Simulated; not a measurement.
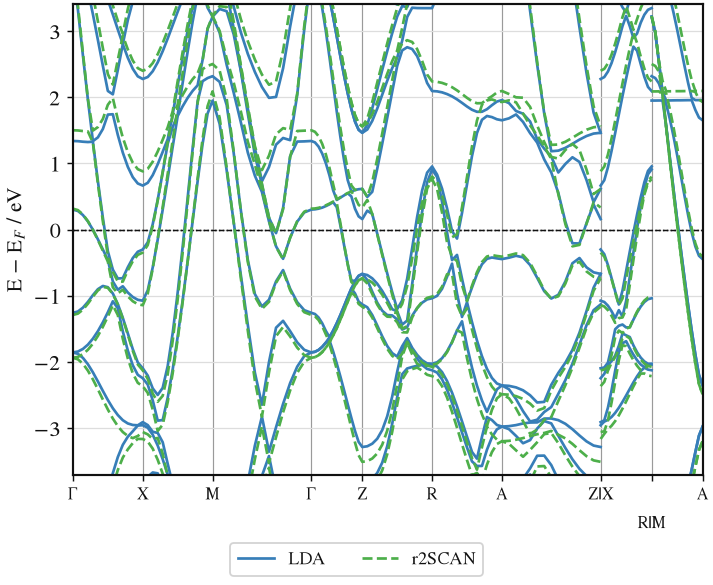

Band structures of RuW, space group P4/mmm (No. 123), 2 atoms in the cell, by two methods on the same cell. Each is counted from its own Fermi level.

**How do the methods compare?**

Both give a metal. The 5 bands that come within 1 eV of the Fermi level differ by 0.09 eV on average and by 0.28 eV at most (at A).

Settings. LDA: DFT LDA, scalar-relativistic, plane waves, PAW, no spin polarisation, 20×20×14 k mesh, 420 eV cutoff. r2SCAN: DFT r2SCAN, scalar-relativistic, plane waves, PAW, no spin polarisation, 20×20×14 k mesh, 500 eV cutoff.

The structure is an invented one, so it need not be a known or stable phase. Spin-orbit coupling is left out, which matters for W.

Wall times with 2 atoms in the input: LDA single point, 39 s; r2SCAN single point, 84 s. They ran on one thread of Arm Neoverse V2. Each time covers all that its run computed. The hosts were shared with other jobs. The program was a development build.
